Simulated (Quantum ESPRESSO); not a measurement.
# Energy along a hop: V_Na in Na₂CrO₄

A Na vacancy in Na₂CrO₄ (Cmcm), in a supercell of 56 atoms with charge −1. A path for a Na atom between two relaxed sites was found by the nudged elastic band method with five images, the highest of which climbs to the saddle (PBEsol, Quantum ESPRESSO). Points are images; the line only guides the eye.

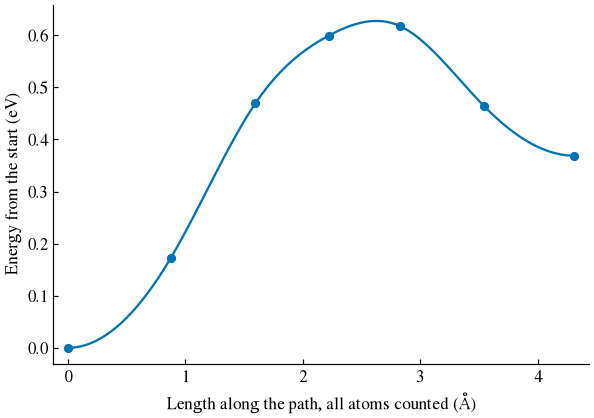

The barrier is 0.62 eV forwards and 0.25 eV back; the end lies 0.37 eV above the start. With an assumed attempt frequency of 10¹³ per second, that means about 1.3 × 10⁹ hops per second at 800 K. No image-charge correction is applied; it largely cancels along a path at fixed charge. The host's structure is taken as given; whether Na₂CrO₄ has it at room conditions isn't tested.

Values given without a source come from calculations.

Measured cost: 77 min on 16 MPI ranks of Arm Neoverse N1, shared host (Quantum ESPRESSO's neb.x, nudged elastic band, PBEsol, Na15Cr8O32, 55 atoms, charge -1, cutoff 544.2 eV).

[This study's Quantum ESPRESSO runs used version 7.5.]
